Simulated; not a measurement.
**Geometry relaxation, with input and output: LaNi4Bi3Si8 (part 1 of 3)**

System: LaNi4Bi3Si8 (16 atoms in the cell).
Method: DFT PBEsol, scalar-relativistic, plane waves, PAW, no spin polarisation.

The structure derives from a Materials Project entry. It belongs to a series of runs on one base structure; here: 1 La, 3 Bi on the 4 sites of La, cell and atoms relaxed. Figures and captions count atoms from 1; the log counts them from 0 in places.

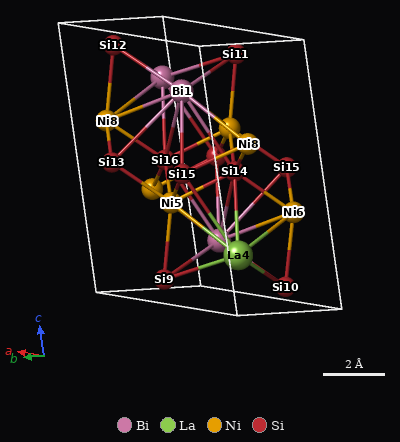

**Figure 1.** The starting structure (ball-and-stick view of the cell of the calculation, seen at an oblique angle; atoms are numbered from 1 in the order of the input). An atom can appear more than once, as a periodic image.

The input:
```yaml
crystal:
  lattice:
    - [-4.1021309142, 0.0, 3.7989134998]
    - [-4.1021309142, 0.0, -3.7989134998]
    - [-2.0510654571, -8.8054678489, 0.0]
  atoms:
    - { symbol: Bi, position: [0.4203493195, 0.6776741617, 0.7885516208] }
    - { symbol: Bi, position: [0.9298485544, 0.1768611648, 0.7838685137] }
    - { symbol: Bi, position: [0.5693398814, 0.326032698, 0.2132938007] }
    - { symbol: La, position: [0.0679895586, 0.8210845764, 0.2135534413] }
    - { symbol: Ni, position: [0.5310112847, 0.7807379061, 0.3681297104] }
    - { symbol: Ni, position: [0.0325948768, 0.2868828032, 0.3634353425] }
    - { symbol: Ni, position: [0.4609226361, 0.2196438608, 0.63702102] }
    - { symbol: Ni, position: [0.9612029552, 0.7220875566, 0.6337300636] }
    - { symbol: Si, position: [0.606291777, 0.8524731295, 0.0782538593] }
    - { symbol: Si, position: [0.1088755116, 0.3612912032, 0.0821733531] }
    - { symbol: Si, position: [0.397162561, 0.1432061576, 0.9163411925] }
    - { symbol: Si, position: [0.8933822914, 0.6448276355, 0.9178904986] }
    - { symbol: Si, position: [0.7523286933, 0.0010039833, 0.5034190831] }
    - { symbol: Si, position: [0.2500374667, 0.5056185757, 0.5018964384] }
    - { symbol: Si, position: [0.2530288751, 1.0009617754, 0.5044745896] }
    - { symbol: Si, position: [0.744662323, 0.5017928163, 0.5019887048] }
basis:
  ecutwfc: 420
kpoints:
  mp_grid: { grid: [4, 4, 4] }
hamiltonian:
  xc: pbesol
scf:
  occupations: { method: gaussian, width: 0.05 }
output:
  forces: true
  stress: true
  eigenvalues: true
  write_density: true
  write_potential: true
  elf: true
  volumetric_format: npy
relax:
  adjacent_minimum: "off"
  f_tol: 0.03
  max_steps: 45
  cell: { stress_tol: 0.2 }
```

Launched with:
```bash
dft run input.yaml --threads 8 --pin off --max-ram 14336MiB --backend cpu --events-out ev --progress --plain --runs-dir out
```

Log:
```
Engine: dft, aarch64-unknown-linux-gnu
Pseudopotentials: kind: paw
Pseudopotential: Bi, paw, valence charge 15, recommended cutoff 420 eV (normal), Bi.paw
Pseudopotential: La, paw, valence charge 11, recommended cutoff 420 eV (normal), La.paw
Pseudopotential: Ni, paw, valence charge 18, recommended cutoff 420 eV (normal), Ni.paw
Pseudopotential: Si, paw, valence charge 4, recommended cutoff 420 eV (normal), Si.paw
Functional definition: PBEsol
  exchange = pbesol_x
  correlation = pbesol_c
Crystal: 16 atoms, lattice volume = 274.442 Å³
Basis set: ecut = 420 eV, 5359 PW (Γ), exchange–correlation on 80×80×128 points (8 copies of the dense FFT grid, shifted against one another)
Bands: 96, of which v1, the nominal top of the filled ones, is band 80 counted from 1 (79 counted from 0)
Symmetry: 1 space group operations
Space group: P1 (ITA 1), of the structure as read, at distance tolerance 6.5e-5 Å
k-points: 36 of 64 (time reversal used)
Non-local potential: Bi, projectors of the file, l = 0: 2, l = 1: 2, l = 2: 2, l = 3: 2
Non-local potential: La, projectors of the file, l = 0: 3, l = 1: 2, l = 2: 2, l = 3: 3
Non-local potential: Ni, projectors of the file, l = 0: 3, l = 1: 2, l = 2: 3, l = 3: 1
Non-local potential: Si, projectors of the file, l = 0: 2, l = 1: 2, l = 2: 2
PAW form: soft (Blöchl's): semilocal exchange-correlation on the pseudo side does not see the compensation charge
PAW frozen core: Bi, regenerated for the run's functional, and the local potential with it (the file was generated under x = pbe(κ = 0.804, μ = 0.2195149727645171), c = pbe(β = 0.06672455060314922))
PAW frozen core: La, regenerated for the run's functional, and the local potential with it (the file was generated under x = pbe(κ = 0.804, μ = 0.2195149727645171), c = pbe(β = 0.06672455060314922))
PAW frozen core: Ni, regenerated for the run's functional, and the local potential with it (the file was generated under x = pbe(κ = 0.804, μ = 0.2195149727645171), c = pbe(β = 0.06672455060314922))
PAW frozen core: Si, regenerated for the run's functional, and the local potential with it (the file was generated under x = pbe(κ = 0.804, μ = 0.2195149727645171), c = pbe(β = 0.06672455060314922))
PAW one-centre angular grid: Bi, 590 points (default); XC on 64 Gauss nodes
PAW one-centre angular grid: La, 590 points (default); XC on 64 Gauss nodes
PAW one-centre angular grid: Ni, 590 points (default); XC on 64 Gauss nodes
PAW one-centre angular grid: Si, 110 points (default); XC on 64 Gauss nodes
Initial density: superposition of atomic densities (neutral atoms: chi_scale 0, normalization atom), corrected by the library's trained network
Initial wavefunctions: pseudopotential atomic-orbital guess
Functional: x = pbesol(κ = 0.804, μ = 0.12345679012345678), c = pbesol(β = 0.046)
SCF iter   1: F=—  HF=-71081.462609 eV  |F-HF|=—  |Δ(HF+E_count)|=         —  Δρ=1.48e-2  dr2=4.90e-1  ethr=1.77e-3  ⟨swp⟩=6.3  Hψ=13592  notcnv=0  defer=17
preconditioner: auto → Kerker (q_TF=auto, 2.494 Å⁻¹)  [metal: Δε(μ)=0.004 eV  Ē_g=11.122 eV  σ=0.050 eV  W_gap=0.04  n_scr=64 (ndim 8)  ℏωp=25.2 eV  f_vac=0.000  D(μ)=9.11/eV (n_scr^D=64)]
SCF iter   2: F=—  HF=-71081.422265 eV  |F-HF|=—  |Δ(HF+E_count)|=   4.03e-2  Δρ=3.61e-3  dr2=5.02e-2  ethr=3.06e-4  ⟨swp⟩=2.0  Hψ=4333  notcnv=0  defer=321
SCF iter   3: F=—  HF=-71081.416228 eV  |F-HF|=—  |Δ(HF+E_count)|=   6.04e-3  Δρ=1.41e-3  dr2=1.08e-2  ethr=3.14e-5  ⟨swp⟩=1.8  Hψ=3966  notcnv=0  defer=321
SCF iter   4: F=—  HF=-71081.414537 eV  |F-HF|=—  |Δ(HF+E_count)|=   1.69e-3  Δρ=4.47e-4  dr2=6.82e-4  ethr=6.72e-6  ⟨swp⟩=2.0  Hψ=5428  notcnv=0  defer=321
SCF iter   5: F=—  HF=-71081.414409 eV  |F-HF|=—  |Δ(HF+E_count)|=   1.28e-4  Δρ=2.62e-4  dr2=1.32e-4  ethr=4.26e-7  ⟨swp⟩=2.0  Hψ=5780  notcnv=0  defer=321
SCF iter   6: F=—  HF=-71081.414394 eV  |F-HF|=—  |Δ(HF+E_count)|=   1.47e-5  Δρ=7.72e-5  dr2=1.24e-5  ethr=8.27e-8  ⟨swp⟩=2.0  Hψ=4804  notcnv=0  defer=321
SCF iter   7: F=—  HF=-71081.414336 eV  |F-HF|=—  |Δ(HF+E_count)|=   5.76e-5  Δρ=2.66e-5  dr2=1.63e-6  ethr=7.76e-9  ⟨swp⟩=2.0  Hψ=4341  notcnv=0  defer=321
SCF iter   8: F=-71081.414336 eV  HF=-71081.414336 eV  |F-HF|=5.20e-8  |Δ(HF+E_count)|=   2.43e-7  Δρ=6.30e-6  dr2=9.46e-8  ethr=6.25e-11  ⟨swp⟩=14.0  Hψ=31231  notcnv=0
SCF 1 converged in 8 iterations: F = -71081.414336 eV  dr2 = 9.46e-8
  greatest PAW one-centre occupation: 1.001 electrons in one spin orbital (limit 2), on the Ni atom at site 7 (counted from 0), in its partial waves of l = 1
relax step   1: F+E_penalty+E_count = -71081.41433603 eV  Δ(F+E_penalty+E_count) = +0.000e0 eV  max|allowed force component| = 1.752e0 eV/Å  Δτ_max = 0.0000 Å  P = +1.752 GPa  Ω = 274.442 Å³  (8 SCF iters, dr2 threshold 1.00e-7 eV, accepted)
Crystal: 16 atoms, lattice volume = 273.131 Å³
Basis set: ecut = 420 eV, 5335 PW (Γ), exchange–correlation on 80×80×128 points (8 copies of the dense FFT grid, shifted against one another)
Initial density: handed on by an earlier stage of this run
Initial wavefunctions: those handed on with the density
iter 1 solved again at ethr=4.12e-4 eV; its pass at ethr=3.10e-3 eV (dr2=6.59e-1 eV) is discarded
SCF iter   1: F=—  HF=-71081.831602 eV  |F-HF|=—  |Δ(HF+E_count)|=         —  Δρ=8.96e-3  dr2=6.66e-1  ethr=4.12e-4  ⟨swp⟩=2.6  Hψ=15743  notcnv=0
preconditioner: auto → Kerker (q_TF=auto, 2.496 Å⁻¹)  [metal: Δε(μ)=0.013 eV  Ē_g=11.159 eV  σ=0.050 eV  W_gap=0.14  n_scr=66 (ndim 8)  ℏωp=25.2 eV  f_vac=0.000  D(μ)=10.39/eV (n_scr^D=88)]
SCF iter   2: F=—  HF=-71081.764492 eV  |F-HF|=—  |Δ(HF+E_count)|=   6.71e-2  Δρ=4.40e-3  dr2=2.37e-1  ethr=4.12e-4  ⟨swp⟩=3.1  Hψ=4116  notcnv=0
SCF iter   3: F=—  HF=-71081.722663 eV  |F-HF|=—  |Δ(HF+E_count)|=   4.18e-2  Δρ=2.56e-3  dr2=2.12e-2  ethr=1.48e-4  ⟨swp⟩=3.7  Hψ=6250  notcnv=0
SCF iter   4: F=—  HF=-71081.720430 eV  |F-HF|=—  |Δ(HF+E_count)|=   2.23e-3  Δρ=7.37e-4  dr2=1.46e-3  ethr=1.33e-5  ⟨swp⟩=2.0  Hψ=4561  notcnv=0
SCF iter   5: F=—  HF=-71081.720151 eV  |F-HF|=—  |Δ(HF+E_count)|=   2.79e-4  Δρ=1.89e-4  dr2=1.51e-4  ethr=9.15e-7  ⟨swp⟩=2.0  Hψ=5789  notcnv=0
SCF iter   6: F=—  HF=-71081.720138 eV  |F-HF|=—  |Δ(HF+E_count)|=   1.27e-5  Δρ=8.60e-5  dr2=2.28e-5  ethr=9.42e-8  ⟨swp⟩=2.1  Hψ=5503  notcnv=0
SCF iter   7: F=—  HF=-71081.720137 eV  |F-HF|=—  |Δ(HF+E_count)|=   1.69e-6  Δρ=6.56e-5  dr2=8.29e-6  ethr=1.42e-8  ⟨swp⟩=2.0  Hψ=4484  notcnv=0
SCF iter   8: F=-71081.720136 eV  HF=-71081.720136 eV  |F-HF|=1.96e-7  |Δ(HF+E_count)|=   8.37e-7  Δρ=1.17e-5  dr2=3.95e-7  ethr=1.00e-9  ⟨swp⟩=13.0  Hψ=33452  notcnv=0
SCF 2 converged in 8 iterations: F = -71081.720136 eV  dr2 = 3.95e-7
[... from here on the iterations of each SCF are left out, up to the last one ...]
relax step   2: F+E_penalty+E_count = -71081.72013552 eV  Δ(F+E_penalty+E_count) = -3.058e-1 eV  max|allowed force component| = 1.056e0 eV/Å  Δτ_max = 0.1258 Å  P = +1.389 GPa  Ω = 273.131 Å³  energy of the carried Pulay correction = +3.122e-4 eV  (8 SCF iters, dr2 threshold 1.60e-6 eV, accepted)
Crystal: 16 atoms, lattice volume = 272.560 Å³
Basis set: ecut = 420 eV, 5345 PW (Γ), exchange–correlation on 80×80×128 points (8 copies of the dense FFT grid, shifted against one another)
preconditioner: auto → Kerker (q_TF=auto, 2.497 Å⁻¹)  [metal: Δε(μ)=0.014 eV  Ē_g=11.161 eV  σ=0.050 eV  W_gap=0.16  n_scr=68 (ndim 8)  ℏωp=25.2 eV  f_vac=0.000  D(μ)=9.96/eV (n_scr^D=76)]
SCF 3 converged in 8 iterations: F = -71081.932684 eV  dr2 = 2.99e-7
relax step   3: F+E_penalty+E_count = -71081.93268407 eV  Δ(F+E_penalty+E_count) = -2.125e-1 eV  max|allowed force component| = 2.008e-1 eV/Å  Δτ_max = 0.1703 Å  P = +0.675 GPa  Ω = 272.560 Å³  energy of the carried Pulay correction = +4.485e-4 eV  (8 SCF iters, dr2 threshold 1.60e-6 eV, accepted)
Crystal: 16 atoms, lattice volume = 276.895 Å³
Basis set: ecut = 420 eV, 5427 PW (Γ), exchange–correlation on 80×80×128 points (8 copies of the dense FFT grid, shifted against one another)
preconditioner: auto → Kerker (q_TF=auto, 2.490 Å⁻¹)  [metal: Δε(μ)=0.006 eV  Ē_g=11.144 eV  σ=0.050 eV  W_gap=0.06  n_scr=68 (ndim 8)  ℏωp=25.0 eV  f_vac=0.000  D(μ)=10.52/eV (n_scr^D=88)]
SCF 4 converged in 8 iterations: F = -71081.917013 eV  dr2 = 1.13e-7
relax step   4: F+E_penalty+E_count = -71081.91701266 eV  Δ(F+E_penalty+E_count) = +1.567e-2 eV  max|allowed force component| = 3.389e-1 eV/Å  Δτ_max = 0.1698 Å  P = -0.733 GPa  Ω = 276.895 Å³  energy of the carried Pulay correction = -5.797e-4 eV  (8 SCF iters, dr2 threshold 1.60e-6 eV, rejected (line search))
Crystal: 16 atoms, lattice volume = 273.658 Å³
Basis set: ecut = 420 eV, 5365 PW (Γ), exchange–correlation on 80×80×128 points (8 copies of the dense FFT grid, shifted against one another)
preconditioner: auto → Kerker (q_TF=auto, 2.495 Å⁻¹)  [metal: Δε(μ)=0.011 eV  Ē_g=11.137 eV  σ=0.050 eV  W_gap=0.12  n_scr=68 (ndim 8)  ℏωp=25.2 eV  f_vac=0.000  D(μ)=7.47/eV (n_scr^D=44)]
SCF 5 converged in 10 iterations: F = -71081.978897 eV  dr2 = 7.18e-10
relax step   5: F+E_penalty+E_count = -71081.97889673 eV  Δ(F+E_penalty+E_count) = -4.621e-2 eV  max|allowed force component| = 1.192e-1 eV/Å  Δτ_max = 0.0849 Å  P = +0.231 GPa  Ω = 273.658 Å³  energy of the carried Pulay correction = +1.865e-4 eV  (10 SCF iters, accepted)
Crystal: 16 atoms, lattice volume = 274.782 Å³
Basis set: ecut = 420 eV, 5391 PW (Γ), exchange–correlation on 80×80×128 points (8 copies of the dense FFT grid, shifted against one another)
preconditioner: auto → Kerker (q_TF=auto, 2.493 Å⁻¹)  [metal: Δε(μ)=0.030 eV  Ē_g=11.159 eV  σ=0.050 eV  W_gap=0.33  n_scr=68 (ndim 8)  ℏωp=25.1 eV  f_vac=0.000  D(μ)=7.79/eV (n_scr^D=48)]
SCF 6 converged in 7 iterations: F = -71082.012141 eV  dr2 = 3.38e-7
relax step   6: F+E_penalty+E_count = -71082.01214133 eV  Δ(F+E_penalty+E_count) = -3.324e-2 eV  max|allowed force component| = 1.608e-1 eV/Å  Δτ_max = 0.0986 Å  P = -0.024 GPa  Ω = 274.782 Å³  energy of the carried Pulay correction = -8.051e-5 eV  (7 SCF iters, dr2 threshold 8.87e-7 eV, accepted)
Crystal: 16 atoms, lattice volume = 276.478 Å³
Basis set: ecut = 420 eV, 5419 PW (Γ), exchange–correlation on 80×80×128 points (8 copies of the dense FFT grid, shifted against one another)
preconditioner: auto → Kerker (q_TF=auto, 2.491 Å⁻¹)  [metal: Δε(μ)=0.016 eV  Ē_g=11.149 eV  σ=0.050 eV  W_gap=0.18  n_scr=76 (ndim 8)  ℏωp=25.1 eV  f_vac=0.000  D(μ)=8.30/eV (n_scr^D=56)]
SCF 7 converged in 7 iterations: F = -71082.034810 eV  dr2 = 8.01e-7
  Residual-converged pass: ⟨swp⟩=1.0  Hψ=3601  notcnv=0  max |occ|·‖R‖ = 7.1e-9 eV (tolerance 1.0e-8 eV)  dr2=8.01e-7  dr2_onsite=1.95e-7  max |Δocc| = 1.1e-10
relax step   7: F+E_penalty+E_count = -71082.03480983 eV  Δ(F+E_penalty+E_count) = -2.267e-2 eV  max|allowed force component| = 1.605e-1 eV/Å  Δτ_max = 0.0839 Å  P = -0.434 GPa  Ω = 276.478 Å³  energy of the carried Pulay correction = -4.815e-4 eV  (7 SCF iters, dr2 threshold 1.60e-6 eV, accepted)
Crystal: 16 atoms, lattice volume = 277.567 Å³
Basis set: ecut = 420 eV, 5439 PW (Γ), exchange–correlation on 80×80×128 points (8 copies of the dense FFT grid, shifted against one another)
preconditioner: auto → Kerker (q_TF=auto, 2.489 Å⁻¹)  [metal: Δε(μ)=0.007 eV  Ē_g=11.134 eV  σ=0.050 eV  W_gap=0.08  n_scr=76 (ndim 8)  ℏωp=25.0 eV  f_vac=0.000  D(μ)=8.58/eV (n_scr^D=58)]
SCF 8 converged in 7 iterations: F = -71082.056525 eV  dr2 = 4.80e-7
  Residual-converged pass: ⟨swp⟩=1.0  Hψ=3600  notcnv=0  max |occ|·‖R‖ = 7.1e-9 eV (tolerance 1.0e-8 eV)  dr2=4.80e-7  dr2_onsite=1.70e-7  max |Δocc| = 2.1e-10
relax step   8: F+E_penalty+E_count = -71082.05652495 eV  Δ(F+E_penalty+E_count) = -2.172e-2 eV  max|allowed force component| = 1.352e-1 eV/Å  Δτ_max = 0.0847 Å  P = -0.570 GPa  Ω = 277.567 Å³  energy of the carried Pulay correction = -7.376e-4 eV  (7 SCF iters, dr2 threshold 1.60e-6 eV, accepted)
Crystal: 16 atoms, lattice volume = 276.326 Å³
preconditioner: auto → Kerker (q_TF=auto, 2.491 Å⁻¹)  [metal: Δε(μ)=0.004 eV  Ē_g=11.135 eV  σ=0.050 eV  W_gap=0.05  n_scr=76 (ndim 8)  ℏωp=25.1 eV  f_vac=0.000  D(μ)=8.33/eV (n_scr^D=56)]
SCF 9 converged in 6 iterations: F = -71082.073651 eV  dr2 = 1.42e-6
relax step   9: F+E_penalty+E_count = -71082.07365124 eV  Δ(F+E_penalty+E_count) = -1.713e-2 eV  max|allowed force component| = 2.137e-1 eV/Å  Δτ_max = 0.1028 Å  P = +0.032 GPa  Ω = 276.326 Å³  energy of the carried Pulay correction = -4.457e-4 eV  (6 SCF iters, dr2 threshold 1.60e-6 eV, accepted)
Crystal: 16 atoms, lattice volume = 275.526 Å³
Basis set: ecut = 420 eV, 5409 PW (Γ), exchange–correlation on 80×80×128 points (8 copies of the dense FFT grid, shifted against one another)
preconditioner: auto → Kerker (q_TF=auto, 2.492 Å⁻¹)  [metal: Δε(μ)=0.009 eV  Ē_g=11.131 eV  σ=0.050 eV  W_gap=0.10  n_scr=76 (ndim 8)  ℏωp=25.1 eV  f_vac=0.000  D(μ)=7.05/eV (n_scr^D=38)]
SCF 10 converged in 7 iterations: F = -71082.085275 eV  dr2 = 1.82e-7
  Residual-converged pass: ⟨swp⟩=1.0  Hψ=3600  notcnv=0  max |occ|·‖R‖ = 7.0e-9 eV (tolerance 1.0e-8 eV)  dr2=1.82e-7  dr2_onsite=6.36e-8  max |Δocc| = 1.6e-10
relax step  10: F+E_penalty+E_count = -71082.08527498 eV  Δ(F+E_penalty+E_count) = -1.162e-2 eV  max|allowed force component| = 1.535e-1 eV/Å  Δτ_max = 0.0459 Å  P = +0.234 GPa  Ω = 275.526 Å³  energy of the carried Pulay correction = -2.567e-4 eV  (7 SCF iters, dr2 threshold 1.60e-6 eV, accepted)
Crystal: 16 atoms, lattice volume = 277.200 Å³
Basis set: ecut = 420 eV, 5425 PW (Γ), exchange–correlation on 80×80×128 points (8 copies of the dense FFT grid, shifted against one another)
preconditioner: auto → Kerker (q_TF=auto, 2.490 Å⁻¹)  [metal: Δε(μ)=0.033 eV  Ē_g=11.141 eV  σ=0.050 eV  W_gap=0.35  n_scr=76 (ndim 8)  ℏωp=25.0 eV  f_vac=0.000  D(μ)=5.15/eV (n_scr^D=32)]
SCF 11 converged in 7 iterations: F = -71082.092120 eV  dr2 = 9.47e-7
  Residual-converged pass: ⟨swp⟩=1.0  Hψ=3600  notcnv=0  max |occ|·‖R‖ = 7.1e-9 eV (tolerance 1.0e-8 eV)  dr2=9.47e-7  dr2_onsite=2.86e-7  max |Δocc| = 3.8e-11
relax step  11: F+E_penalty+E_count = -71082.09211978 eV  Δ(F+E_penalty+E_count) = -6.845e-3 eV  max|allowed force component| = 1.065e-1 eV/Å  Δτ_max = 0.0600 Å  P = -0.202 GPa  Ω = 277.200 Å³  energy of the carried Pulay correction = -6.516e-4 eV  (7 SCF iters, dr2 threshold 1.47e-6 eV, accepted)
Crystal: 16 atoms, lattice volume = 277.245 Å³
Basis set: ecut = 420 eV, 5437 PW (Γ), exchange–correlation on 80×80×128 points (8 copies of the dense FFT grid, shifted against one another)
preconditioner: auto → Kerker (q_TF=auto, 2.489 Å⁻¹)  [metal: Δε(μ)=0.014 eV  Ē_g=11.116 eV  σ=0.050 eV  W_gap=0.16  n_scr=76 (ndim 8)  ℏωp=25.0 eV  f_vac=0.000  D(μ)=5.33/eV (n_scr^D=34)]
SCF 12 converged in 7 iterations: F = -71082.097409 eV  dr2 = 8.08e-7
relax step  12: F+E_penalty+E_count = -71082.09740872 eV  Δ(F+E_penalty+E_count) = -5.289e-3 eV  max|allowed force component| = 1.706e-1 eV/Å  Δτ_max = 0.0858 Å  P = -0.125 GPa  Ω = 277.245 Å³  energy of the carried Pulay correction = -6.620e-4 eV  (7 SCF iters, dr2 threshold 1.60e-6 eV, accepted)
Crystal: 16 atoms, lattice volume = 276.674 Å³
Basis set: ecut = 420 eV, 5423 PW (Γ), exchange–correlation on 80×80×128 points (8 copies of the dense FFT grid, shifted against one another)
preconditioner: auto → Kerker (q_TF=auto, 2.490 Å⁻¹)  [metal: Δε(μ)=0.029 eV  Ē_g=11.138 eV  σ=0.050 eV  W_gap=0.31  n_scr=76 (ndim 8)  ℏωp=25.1 eV  f_vac=0.000  D(μ)=5.15/eV (n_scr^D=30)]
SCF 13 converged in 6 iterations: F = -71082.109514 eV  dr2 = 3.84e-7
relax step  13: F+E_penalty+E_count = -71082.10951448 eV  Δ(F+E_penalty+E_count) = -1.211e-2 eV  max|allowed force component| = 4.057e-2 eV/Å  Δτ_max = 0.0485 Å  P = +0.030 GPa  Ω = 276.674 Å³  energy of the carried Pulay correction = -5.277e-4 eV  (6 SCF iters, dr2 threshold 1.60e-6 eV, accepted)
Crystal: 16 atoms, lattice volume = 276.744 Å³
preconditioner: auto → Kerker (q_TF=auto, 2.490 Å⁻¹)  [metal: Δε(μ)=0.031 eV  Ē_g=11.131 eV  σ=0.050 eV  W_gap=0.33  n_scr=76 (ndim 8)  ℏωp=25.1 eV  f_vac=0.000  D(μ)=5.24/eV (n_scr^D=32)]
SCF 14 converged in 6 iterations: F = -71082.110487 eV  dr2 = 5.23e-8
```

Time and hardware: the PBEsol cell relaxation behind this (16 atoms in its input) needed 6.1 min on 8 threads of Arm Neoverse V1, with a peak memory of 1.9 GiB. The host was shared with other jobs. The program was a development build.
